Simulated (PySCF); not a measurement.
# C4H5F3O2: NMR shifts and electronic excitations in gas and solvents, part 1 of 2

Aim: compute the NMR shifts and electronic excitations of C4H5F3O2 (`CCOC(=O)C(F)(F)F`), and see what a dielectric continuum does where one was used.

Computed with PySCF 2.14.0, with density-fitted response routines of our own, on a single molecule, in the gas phase or a continuum. Atoms are numbered from 0 throughout.

**The experiment to reproduce.**

Wikipedia, Fluorine-19 nuclear magnetic resonance spectroscopy reports: 19F shift of F6, F7, F8 against CFCl3 (phase not stated) -74 ppm.

The results are compared with them further down.

### Step 1. Starting geometry

14 atoms, charge 0, multiplicity 1; geometry from: GFN2-xTB.

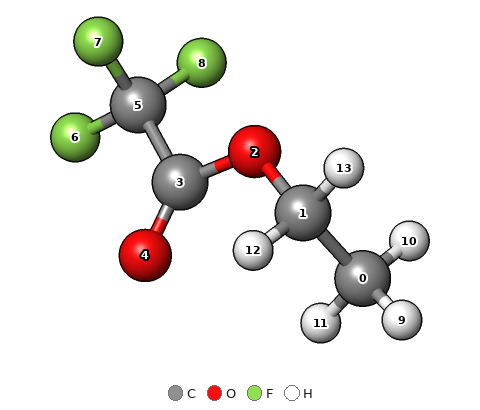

The starting geometry (carbon grey, oxygen red, fluorine green, hydrogen white), atoms numbered; sticks join atoms by distance.

### Step 2. Relaxing the molecule at PBE0-D3(BJ)/def2-SVP

Job settings and geometry (Å):

```
{"job": {"xc": "PBE0", "basis": "def2-SVP", "d3": "d3bj", "grid": 1, "kind": "geom"}, "charge": 0, "multiplicity": 1}
C     -1.995657    -0.524739     0.682232
C     -1.226406     0.727091     0.292986
O      0.171056     0.604858     0.617289
C      0.927671    -0.060739    -0.220817
O      0.614752    -0.581638    -1.249143
C      2.395121    -0.056536     0.308754
F      3.144819    -0.957392    -0.321034
F      2.959363     1.143871     0.121741
F      2.452634    -0.323709     1.617231
H     -3.053528    -0.366867     0.494386
H     -1.852417    -0.744045     1.737211
H     -1.658373    -1.374249     0.093514
H     -1.319088     0.919061    -0.780081
H     -1.560623     1.594561     0.863591
```

Run with:

```sh
$ OMP_NUM_THREADS=1 python probes_run.py task.json out
```

This one command runs all jobs of the session in turn.

Log:

```text
step   0  E = -604.35640081  max force = 0.017595
step   1  E = -604.35719208  max force = 0.006263
step   2  E = -604.35734366  max force = 0.009491
step   3  E = -604.35757123  max force = 0.003673
step   4  E = -604.35777044  max force = 0.001486
step   5  E = -604.35779057  max force = 0.000533
step   6  E = -604.35780123  max force = 0.000717
step   7  E = -604.35781150  max force = 0.004070
step   8  E = -604.35787453  max force = 0.002754
step   9  E = -604.35791830  max force = 0.000452
step  10  E = -604.35788551  max force = 0.002732
step  11  E = -604.35792185  max force = 0.002753
step  12  E = -604.35799399  max force = 0.000806
step  13  E = -604.35803994  max force = 0.000780
step  14  E = -604.35806872  max force = 0.000248
step  15  E = -604.35809881  max force = 0.000156
step  16  E = -604.35810780  max force = 0.000165
optimisation converged
```

Run time: 7.2 min. Hardware: 1 thread, shared host.

Relaxation path:

```
step  energy from step 0 (eV)  largest force component (eV/Å)
   0                   0.0000                          0.9048
   1                  -0.0215                          0.3221
   2                  -0.0257                          0.4880
   3                  -0.0318                          0.1889
   4                  -0.0373                          0.0764
   5                  -0.0378                          0.0274
   6                  -0.0381                          0.0369
   7                  -0.0384                          0.2093
   8                  -0.0401                          0.1416
   9                  -0.0413                          0.0232
  10                  -0.0404                          0.1405
  11                  -0.0414                          0.1416
  12                  -0.0434                          0.0414
  13                  -0.0446                          0.0401
  14                  -0.0454                          0.0128
  15                  -0.0462                          0.0080
  16                  -0.0464                          0.0085
```

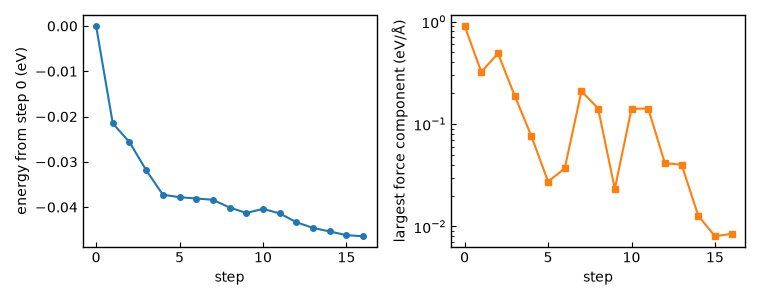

Energy and largest force along the relaxation.

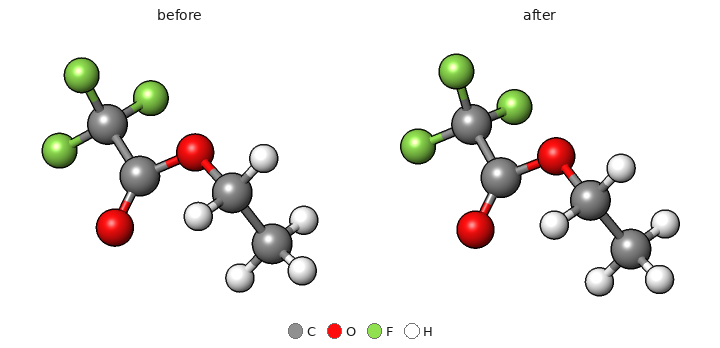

Before and after, at one scale.

Distances of close pairs at the start and the end, largest changes first:

```csv
bond,before (Å),after (Å),change (Å)
C3–C5,1.560,1.540,-0.021
C0–H9,1.086,1.100,+0.014
C0–H10,1.087,1.100,+0.013
C0–H11,1.087,1.099,+0.012
C5–F6,1.330,1.320,-0.010
C0–C1,1.520,1.510,-0.010
C5–F7,1.340,1.331,-0.009
O2–C3,1.311,1.319,+0.009
```

The end geometry stands in the next job.

| at the end point | value |
| --- | --- |
| point group (found at 0.08 Å tolerance) | C1 |
| rotational constants (GHz, main isotopes) | 3.174, 1.010, 0.951 |
| dipole moment (D) | 2.99 |

### Step 3. NMR shieldings: PBE0/pcSseg-1 in chloroform

Job settings and geometry (Å):

```
{"job": {"kind": "nmr", "xc": "PBE0", "basis": "pcSseg-1", "solvent": "chloroform", "pop": true}, "charge": 0, "multiplicity": 1}
C     -1.975701    -0.549103     0.642183
C     -1.232076     0.691604     0.208543
O      0.148392     0.638906     0.599192
C      0.963227    -0.047607    -0.179107
O      0.684331    -0.625409    -1.188569
C      2.390257     0.000466     0.396705
F      3.201032    -0.741517    -0.334689
F      2.842908     1.251605     0.402791
F      2.403415    -0.455282     1.646458
H     -3.044037    -0.444030     0.401656
H     -1.879961    -0.705274     1.726605
H     -1.594804    -1.437079     0.118178
H     -1.281803     0.826879    -0.882093
H     -1.620967     1.592719     0.700463
```

Level: GIAO PBE0/pcSseg-1 NMR shielding, non-relativistic, IEF-PCM chloroform.

Log:

```text
coarse grid: 12880 points
cycle   1  E = -604.4060510927  dE =  1.622e+00  |g| = 1.220e+00  |ddm| = 3.304e+00
cycle   2  E = -603.8791391205  dE =  5.269e-01  |g| = 2.154e+00  |ddm| = 1.800e+00
cycle   3  E = -604.6530679612  dE = -7.739e-01  |g| = 2.783e-01  |ddm| = 1.290e+00
cycle   4  E = -604.6645245403  dE = -1.146e-02  |g| = 1.269e-01  |ddm| = 2.214e-01
cycle   5  E = -604.6671648931  dE = -2.640e-03  |g| = 2.274e-02  |ddm| = 7.192e-02
cycle   6  E = -604.6672619337  dE = -9.704e-05  |g| = 6.739e-03  |ddm| = 1.582e-02
cycle   7  E = -604.6672700601  dE = -8.126e-06  |g| = 1.639e-03  |ddm| = 4.059e-03
final grid: 128920 points
cycle   8  E = -604.7576261698  dE = -2.924e-05  |g| = 1.335e-02  |ddm| = 2.447e-02
cycle   9  E = -604.7575842325  dE =  4.194e-05  |g| = 2.053e-02  |ddm| = 1.820e-02
cycle  10  E = -604.7576571957  dE = -7.296e-05  |g| = 2.132e-03  |ddm| = 1.121e-02
cycle  11  E = -604.7576580123  dE = -8.166e-07  |g| = 4.009e-04  |ddm| = 1.306e-03
cycle  12  E = -604.7576580344  dE = -2.217e-08  |g| = 1.831e-04  |ddm| = 3.251e-04
cycle  13  E = -604.7576580415  dE = -7.034e-09  |g| = 1.978e-05  |ddm| = 1.261e-04
cycle  14  E = -604.7576580416  dE = -7.958e-11  |g| = 6.544e-06  |ddm| = 1.832e-05
converged SCF energy = -604.7576580416

GIAO shielding tensors (ppm)
atom      isotropic    diamagn.    paramagn.     s11        s22        s33       span
  0 C      169.729     248.952     -79.223    150.340    174.231    184.617     34.277
  1 C      119.985     246.345    -126.360     77.825    115.979    166.151     88.326
  2 O      117.331     403.482    -286.151    -59.755    167.530    244.219    303.974
  3 C       20.010     254.235    -234.225    -79.357     66.390     72.995    152.352
  4 O      -82.582     403.803    -486.385   -338.787   -242.637    333.677    672.464
  5 C       65.046     244.254    -179.208     49.353     63.563     82.221     32.868
  6 F      273.291     467.472    -194.181    200.331    275.352    344.189    143.858
  7 F      263.739     470.812    -207.074    184.978    256.837    349.401    164.424
  8 F      264.457     472.441    -207.984    185.940    257.853    349.579    163.639
  9 H       30.110      27.644       2.466     26.126     26.788     37.417     11.291
 10 H       29.913      29.366       0.547     25.999     28.076     35.663      9.664
 11 H       29.621      30.864      -1.243     24.983     29.769     34.111      9.128
 12 H       26.553      31.095      -4.543     22.594     26.490     30.574      7.979
 13 H       27.176      29.316      -2.140     21.978     27.139     32.411     10.433
```

Wall time 70 s (1 thread, shared host).

Shifts follow as δ = σ(reference) − σ, with reference shieldings (ppm) from runs at the same level and on the same kind of geometry: 1H TMS 31.25, 13C TMS 185.2, 19F CFCl3 179.6, 17O H2O 341.0. The references are single molecules in the same continuum, so shifts against H2O, NH3, PH3, H3PO4 or CFCl3 are not on the usual liquid scales and can be off by tens of ppm. Atoms listed in one row are averaged.

| atoms | environment | σ (ppm) | δ (ppm) | measured |
| --- | --- | --- | --- | --- |
| C3 | ester carbonyl carbon | 20.0 | 165.2 | – |
| C5 | CF3 carbon | 65.0 | 120.1 | – |
| C1 | sp3 CH2 bonded to O | 120.0 | 65.2 | – |
| C0 | methyl carbon | 169.7 | 15.4 | – |
| H12, H13 | hydrogen on an sp3 CH2 bonded to O | 26.86 | 4.38 | – |
| H9, H10, H11 | hydrogen on a methyl carbon | 29.88 | 1.37 | – |
| O4 | ester carbonyl oxygen | -82.6 | 423.6 | – |
| O2 | ester alkoxy oxygen | 117.3 | 223.6 | – |
| F6, F7, F8 | fluorine of a CF3 group | 267.2 | -87.5 | -74.0 |

Measured data from: Wikipedia, Fluorine-19 nuclear magnetic resonance spectroscopy, against CFCl3.

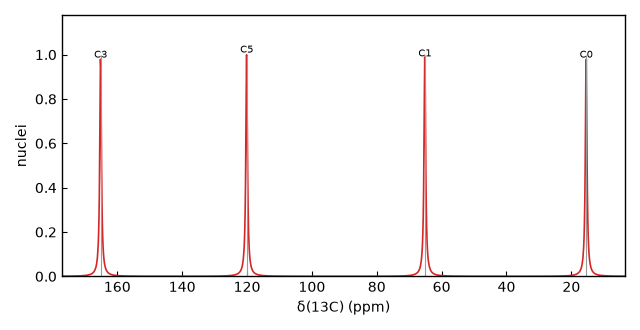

13C lines at the computed shifts, without couplings. Lines are broadened to a width of 0.60 ppm (Lorentzian).

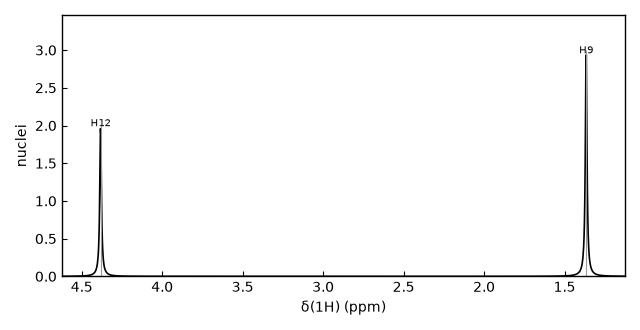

1H lines at the computed shifts, without couplings. Lines are broadened to a width of 0.01 ppm (Lorentzian).

Charges from the same density, by scheme (e):

```
     atoms  Mulliken    IAO  Hirshfeld  ESP fit
        C0     -0.33  -0.43      -0.12    -0.40
        C1      0.00  -0.06       0.02     0.35
        O2     -0.46  -0.32      -0.09    -0.48
        C3      0.40   0.48       0.19     0.63
        O4     -0.40  -0.44      -0.25    -0.50
        C5      0.86   0.78       0.25     0.52
F6, F7, F8     -0.26  -0.27      -0.09    -0.19
```

ESP fit charges:

C0 -0.40; C1 0.35; O2 -0.48; C3 0.63; O4 -0.50; C5 0.52; F6 -0.19; F7 -0.19; F8 -0.18; H9 0.11; H10 0.13; H11 0.13; H12 0.03; H13 0.05

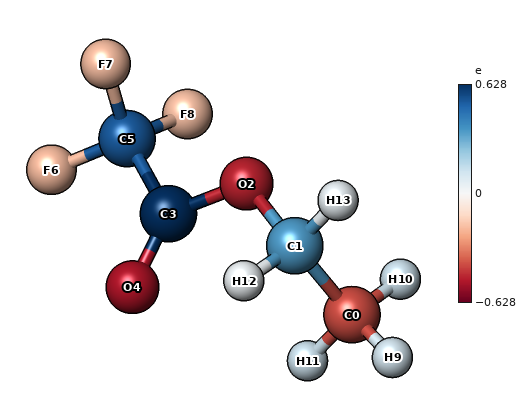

ESP fit charges, as colours on the atoms.

Mayer bond orders: C0–C1 1.07, C1–O2 0.81, O2–C3 1.16, C3–O4 1.94, C3–C5 0.87, C5–F6 1.04, C5–F7 1.01, C5–F8 1.01.

### Step 4. Shielding tensors: PBE0/pcSseg-1 in methanol

The job, as its differences from that of step 3:

```diff
@@ -1,2 +1,2 @@
-{"job": {"kind": "nmr", "xc": "PBE0", "basis": "pcSseg-1", "solvent": "chloroform", "pop": true}, "charge": 0, "multiplicity": 1}
+{"job": {"kind": "nmr", "xc": "PBE0", "basis": "pcSseg-1", "solvent": "methanol", "pop": false}, "charge": 0, "multiplicity": 1}
 C     -1.975701    -0.549103     0.642183
```

Method: GIAO PBE0/pcSseg-1 NMR shielding, non-relativistic, IEF-PCM methanol.

Log:

```text
coarse grid: 12880 points
cycle   1  E = -604.4103701347  dE =  1.618e+00  |g| = 1.215e+00  |ddm| = 3.304e+00
cycle   2  E = -603.9102578415  dE =  5.001e-01  |g| = 2.117e+00  |ddm| = 1.754e+00
cycle   3  E = -604.6569190497  dE = -7.467e-01  |g| = 2.588e-01  |ddm| = 1.240e+00
cycle   4  E = -604.6665713304  dE = -9.652e-03  |g| = 1.228e-01  |ddm| = 2.048e-01
cycle   5  E = -604.6690412707  dE = -2.470e-03  |g| = 2.181e-02  |ddm| = 6.940e-02
cycle   6  E = -604.6691307348  dE = -8.946e-05  |g| = 6.367e-03  |ddm| = 1.512e-02
cycle   7  E = -604.6691379854  dE = -7.251e-06  |g| = 1.557e-03  |ddm| = 3.773e-03
final grid: 128920 points
cycle   8  E = -604.7594933263  dE = -2.972e-05  |g| = 1.325e-02  |ddm| = 2.444e-02
cycle   9  E = -604.7594537579  dE =  3.957e-05  |g| = 2.015e-02  |ddm| = 1.779e-02
cycle  10  E = -604.7595239691  dE = -7.021e-05  |g| = 1.932e-03  |ddm| = 1.082e-02
cycle  11  E = -604.7595246432  dE = -6.741e-07  |g| = 3.886e-04  |ddm| = 1.188e-03
cycle  12  E = -604.7595246634  dE = -2.017e-08  |g| = 1.848e-04  |ddm| = 3.135e-04
cycle  13  E = -604.7595246704  dE = -7.038e-09  |g| = 1.906e-05  |ddm| = 1.241e-04
cycle  14  E = -604.7595246705  dE = -7.071e-11  |g| = 6.227e-06  |ddm| = 1.763e-05
converged SCF energy = -604.7595246705

GIAO shielding tensors (ppm)
atom      isotropic    diamagn.    paramagn.     s11        s22        s33       span
  0 C      169.824     249.038     -79.214    150.386    174.395    184.690     34.304
  1 C      119.667     246.397    -126.730     77.131    115.599    166.271     89.140
  2 O      115.804     403.619    -287.815    -62.657    165.218    244.850    307.507
  3 C       19.689     254.095    -234.407    -78.887     65.778     72.175    151.061
  4 O      -77.022     404.084    -481.106   -329.572   -235.758    334.263    663.835
  5 C       65.037     244.302    -179.265     49.454     63.582     82.074     32.620
  6 F      274.164     467.543    -193.379    201.088    276.484    344.919    143.831
  7 F      263.975     470.827    -206.853    185.128    257.178    349.619    164.491
  8 F      264.659     472.462    -207.804    186.076    258.107    349.792    163.716
  9 H       30.046      27.589       2.457     26.056     26.703     37.379     11.323
 10 H       29.897      29.360       0.537     25.980     28.051     35.660      9.680
 11 H       29.667      30.937      -1.271     25.027     29.829     34.143      9.116
 12 H       26.527      31.077      -4.550     22.560     26.460     30.561      8.002
 13 H       27.090      29.215      -2.124     21.893     27.031     32.347     10.455
```

Run time: 60 s. Hardware: 1 thread, shared host.

In short: δ C3 165.8, C5 120.4, C1 65.8, C0 15.6, H12 4.43, H9 1.37 ppm (means over like atoms).

### Step 5. Nuclear shieldings: PBE0/pcSseg-1 in tetrahydrofuran

The job, as its differences from that of step 4:

```diff
@@ -1,2 +1,2 @@
-{"job": {"kind": "nmr", "xc": "PBE0", "basis": "pcSseg-1", "solvent": "methanol", "pop": false}, "charge": 0, "multiplicity": 1}
+{"job": {"kind": "nmr", "xc": "PBE0", "basis": "pcSseg-1", "solvent": "tetrahydrofuran", "pop": false}, "charge": 0, "multiplicity": 1}
 C     -1.975701    -0.549103     0.642183
```

With the program's defaults for keys left out, this is: GIAO PBE0/pcSseg-1 NMR shielding, non-relativistic, IEF-PCM tetrahydrofuran.

Log:

```text
coarse grid: 12880 points
cycle   1  E = -604.4077824480  dE =  1.621e+00  |g| = 1.218e+00  |ddm| = 3.304e+00
cycle   2  E = -603.8918097301  dE =  5.160e-01  |g| = 2.139e+00  |ddm| = 1.781e+00
cycle   3  E = -604.6546532697  dE = -7.628e-01  |g| = 2.702e-01  |ddm| = 1.270e+00
cycle   4  E = -604.6653465480  dE = -1.069e-02  |g| = 1.252e-01  |ddm| = 2.145e-01
cycle   5  E = -604.6679180851  dE = -2.572e-03  |g| = 2.235e-02  |ddm| = 7.090e-02
cycle   6  E = -604.6680119598  dE = -9.387e-05  |g| = 6.587e-03  |ddm| = 1.553e-02
cycle   7  E = -604.6680197213  dE = -7.761e-06  |g| = 1.606e-03  |ddm| = 3.939e-03
final grid: 128920 points
cycle   8  E = -604.7583754996  dE = -2.943e-05  |g| = 1.331e-02  |ddm| = 2.446e-02
cycle   9  E = -604.7583345401  dE =  4.096e-05  |g| = 2.037e-02  |ddm| = 1.803e-02
cycle  10  E = -604.7584063709  dE = -7.183e-05  |g| = 2.050e-03  |ddm| = 1.105e-02
cycle  11  E = -604.7584071269  dE = -7.560e-07  |g| = 3.963e-04  |ddm| = 1.257e-03
cycle  12  E = -604.7584071483  dE = -2.141e-08  |g| = 1.837e-04  |ddm| = 3.206e-04
cycle  13  E = -604.7584071553  dE = -7.034e-09  |g| = 1.947e-05  |ddm| = 1.252e-04
cycle  14  E = -604.7584071554  dE = -7.390e-11  |g| = 6.415e-06  |ddm| = 1.801e-05
converged SCF energy = -604.7584071554

GIAO shielding tensors (ppm)
atom      isotropic    diamagn.    paramagn.     s11        s22        s33       span
  0 C      169.767     248.986     -79.219    150.356    174.299    184.647     34.291
  1 C      119.854     246.367    -126.513     77.539    115.824    166.199     88.660
  2 O      116.697     403.537    -286.841    -60.961    166.578    244.473    305.434
  3 C       19.882     254.179    -234.297    -79.167     66.162     72.651    151.817
  4 O      -80.379     403.915    -484.294   -335.148   -239.900    333.911    669.059
  5 C       65.043     244.275    -179.232     49.395     63.569     82.164     32.769
  6 F      273.640     467.500    -193.861    200.633    275.808    344.478    143.846
  7 F      263.838     470.819    -206.981    185.042    256.980    349.492    164.450
  8 F      264.540     472.450    -207.909    185.996    257.959    349.666    163.670
  9 H       30.085      27.622       2.463     26.098     26.754     37.402     11.304
 10 H       29.906      29.363       0.543     25.991     28.066     35.662      9.671
 11 H       29.638      30.892      -1.253     25.000     29.792     34.124      9.124
 12 H       26.542      31.088      -4.546     22.580     26.477     30.568      7.989
 13 H       27.141      29.276      -2.134     21.943     27.095     32.385     10.442
```

Run time: 64 s. Hardware: 1 thread, shared host.

Key values: δ C3 165.4, C5 120.2, C1 65.4, C0 15.5, H12 4.40, H9 1.37 ppm (means over like atoms).

### Step 6. NMR shieldings: WP04/pcSseg-1 in chloroform

The job, as its differences from that of step 5:

```diff
@@ -1,2 +1,2 @@
-{"job": {"kind": "nmr", "xc": "PBE0", "basis": "pcSseg-1", "solvent": "tetrahydrofuran", "pop": false}, "charge": 0, "multiplicity": 1}
+{"job": {"kind": "nmr", "xc": "WP04", "basis": "pcSseg-1", "solvent": "chloroform", "pop": false}, "charge": 0, "multiplicity": 1}
 C     -1.975701    -0.549103     0.642183
```

Method: GIAO WP04/pcSseg-1 NMR shielding, non-relativistic, IEF-PCM chloroform.

Log:

```text
coarse grid: 12880 points
cycle   1  E = -616.4086974255  dE =  1.628e+00  |g| = 1.774e+00  |ddm| = 3.379e+00
cycle   2  E = -614.9258317682  dE =  1.483e+00  |g| = 3.426e+00  |ddm| = 2.711e+00
cycle   3  E = -616.8522650931  dE = -1.926e+00  |g| = 5.321e-01  |ddm| = 2.174e+00
cycle   4  E = -616.8886320721  dE = -3.637e-02  |g| = 3.200e-01  |ddm| = 4.727e-01
cycle   5  E = -616.9055601793  dE = -1.693e-02  |g| = 6.735e-02  |ddm| = 1.877e-01
cycle   6  E = -616.9064046632  dE = -8.445e-04  |g| = 1.705e-02  |ddm| = 4.701e-02
cycle   7  E = -616.9064566897  dE = -5.203e-05  |g| = 5.286e-03  |ddm| = 1.086e-02
cycle   8  E = -616.9064612431  dE = -4.553e-06  |g| = 1.304e-03  |ddm| = 2.953e-03
final grid: 128920 points
cycle   9  E = -617.0321511576  dE = -6.261e-05  |g| = 1.049e-02  |ddm| = 3.015e-02
cycle  10  E = -617.0321179079  dE =  3.325e-05  |g| = 1.716e-02  |ddm| = 1.485e-02
cycle  11  E = -617.0321708236  dE = -5.292e-05  |g| = 2.885e-03  |ddm| = 9.591e-03
cycle  12  E = -617.0321723563  dE = -1.533e-06  |g| = 4.855e-04  |ddm| = 1.716e-03
cycle  13  E = -617.0321723837  dE = -2.739e-08  |g| = 2.741e-04  |ddm| = 3.989e-04
cycle  14  E = -617.0321723983  dE = -1.459e-08  |g| = 2.554e-05  |ddm| = 1.652e-04
cycle  15  E = -617.0321723984  dE = -9.231e-11  |g| = 1.262e-05  |ddm| = 2.056e-05
converged SCF energy = -617.0321723984

GIAO shielding tensors (ppm)
atom      isotropic    diamagn.    paramagn.     s11        s22        s33       span
  0 C      156.016     249.335     -93.319    138.087    159.221    170.740     32.653
  1 C      103.486     247.567    -144.081     60.502     98.469    151.487     90.985
  2 O      100.939     406.202    -305.263    -76.983    155.452    224.348    301.331
  3 C        8.017     256.084    -248.066    -94.985     53.906     65.132    160.117
  4 O      -88.064     406.143    -494.207   -328.205   -253.648    317.660    645.865
  5 C       49.137     245.856    -196.719     33.614     47.373     66.423     32.808
  6 F      269.065     470.220    -201.155    191.745    264.726    350.722    158.977
  7 F      259.944     473.495    -213.552    176.664    247.595    355.572    178.908
  8 F      260.701     475.226    -214.525    177.601    248.551    355.952    178.351
  9 H       30.355      27.367       2.989     26.781     27.263     37.021     10.240
 10 H       30.157      29.847       0.310     26.584     28.520     35.367      8.782
 11 H       29.896      32.032      -2.136     25.672     30.095     33.922      8.250
 12 H       26.885      31.886      -5.001     23.220     26.772     30.663      7.442
 13 H       27.512      29.373      -1.860     22.793     27.486     32.257      9.465
```

Wall time 60 s (1 thread, shared host).

Key values: δ C3 165.1, C5 124.0, C1 69.6, C0 17.1, H12 4.35, H9 1.41 ppm (means over like atoms).

(Continued in part 2 of 2.)
